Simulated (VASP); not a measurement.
## Cu (Copper): highest frequency against volume scale, fitted and tested on a withheld row

System: Cu (Copper), 64 Cu in the cell, space group Fm-3m. From the study “Quasi-harmonic expansion of Cu (Copper)”.

Method: PBEsol; plane waves and PAW (Cu) (VASP 6.6.1). Settings shared by all rows: 4×4×4 supercell, PAW datasets (Cu), PAW release PBE 64, 4×4×4 k-mesh, ENCUT 400 eV, ISMEAR 1, SIGMA 0.15 eV. Phonon-phonon terms beyond the change with volume and the electrons' free energy are left out, and the supercell is small, so the curves are least sure at high temperature.

The table, with one value held back:

```csv
volume scale,highest frequency (cm⁻¹)
0.98,275.99
1,263.58
1.02,251.18
1.04,239.33
1.06,?
1.08,217.30
```

Q: Fit the rows given and predict the highest frequency at volume scale = 1.06.

**Law.** A mode with a constant Grüneisen parameter γ obeys ln ω = const − γ ln V, a straight line in u = ln(V/1.04). In symbols, ln ω = c0 + c1 u, with highest frequency in cm⁻¹.

**Fit.** Least squares on 5 rows: the means are -0.0160644 for u and 5.51602 for ln ω; the sums about the means are Sxx = 0.00558042 and Sxy = -0.0137743. So c1 = Sxy/Sxx = -2.4683 and c0 = 5.51602 − c1 × (-0.0160644) = 5.4764.

```csv
volume scale,u,ln ω,computed,fit,computed − fit
0.98,-0.059423,5.6204,275.99,276.739,-0.749
1,-0.039221,5.5744,263.58,263.278,0.302
1.02,-0.019418,5.5262,251.18,250.718,0.462
1.04,0,5.4778,239.33,238.985,0.345
1.08,0.03774,5.3813,217.30,217.728,-0.428
```

The slope gives γ = −c1 = 2.47: the frequency falls as the cell expands.

**Prediction.** At volume scale = 1.06, u = 0.019048, the fit gives ln ω = 5.4294, so the law predicts 228.009 cm⁻¹. The computed value is 228.17 cm⁻¹, 0.161 above the prediction (0.1 % of it). The row lies between fitted rows, so this is an interpolation.

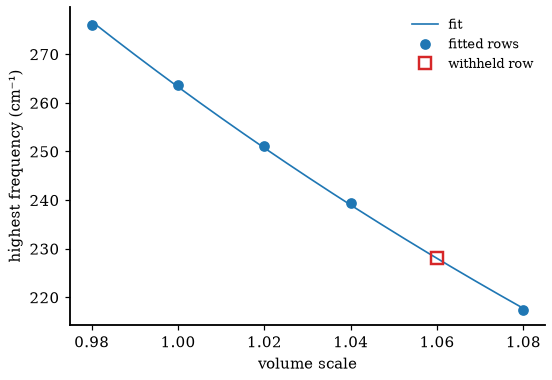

The rows, the fitted law and the withheld row.

Wall times in the study that this comes from, which may hold more runs than are used here (VASP, finite displacements, PBEsol, Cu, 64 atoms in the unit cell, k-mesh 4×4×4, cutoff 400 eV, supercell 4×4×4): 6 runs, 18 to 21 min each, on 16 MPI ranks of AMD EPYC 9R45 (Zen 5), shared host.

[Lines on the potential files, build, host, timing and source positions are cut from VASP's logs without a mark.]

[Logs are printed without paths, hosts, clocks, repeated set-up lines and the standing remarks that a program may print on its own settings, such as how far it seeks lower states.]

[Hosts, paths, dates, database ids (printed as entryN), source tags and the programs' standing remarks are cut or masked in the printed files.]

[In band tables of VASP the shares of atoms and orbitals are scaled to a sum of 1 inside the atoms' spheres.]
